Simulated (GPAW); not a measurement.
# Energy loss in GaSb at growing momentum

GaSb, cubic, space group F4̄3m (No. 216), with a = 6.118 Å. GPAW computed the loss function with PBE in the random-phase approximation, with local fields, on 10 × 10 × 10 k-points and with Lorentzian lines of 0.20 eV full width. Each curve belongs to one momentum that the fast electron hands over, and is widened by a Gaussian of 0.8 eV, much as a spectrometer would do.

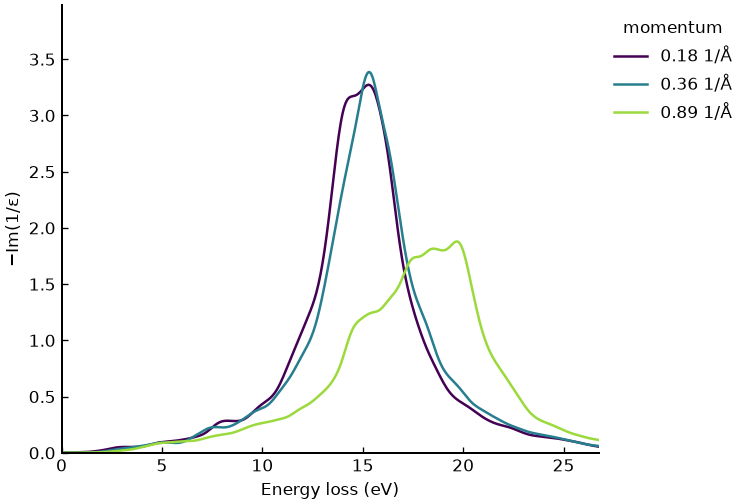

| momentum (1/Å) | highest point (eV) | its height |
| --- | --- | --- |
| 0.18 | 15.3 | 3.27 |
| 0.36 | 15.3 | 3.39 |
| 0.89 | 19.7 | 1.88 |

The highest point moves up with momentum, from 15.3 to 19.7 eV. Such a step can come from weight that passes from one maximum to another, rather than from one excitation that shifts. The momentum points along a body diagonal of the cube.

Small ripples in the curves can come from the mesh.

Wall times in the study that this comes from, which may hold more runs than are used here (GPAW, PBE, GaSb, 2 atoms, cutoff 500 eV), all on 1 thread of Arm Neoverse V1, shared host:

| run | k-mesh | local-field cutoff | wall time |
| --- | --- | --- | --- |
| SCF | 6×6×6 | – | 8.4 s |
| states at fixed density | 10×10×10 | – | 95 s |
| loss spectrum | 10×10×10 | 60 eV | 60 s |

Each time is that of one step. Some steps read the files of earlier runs, which need not all be listed here.
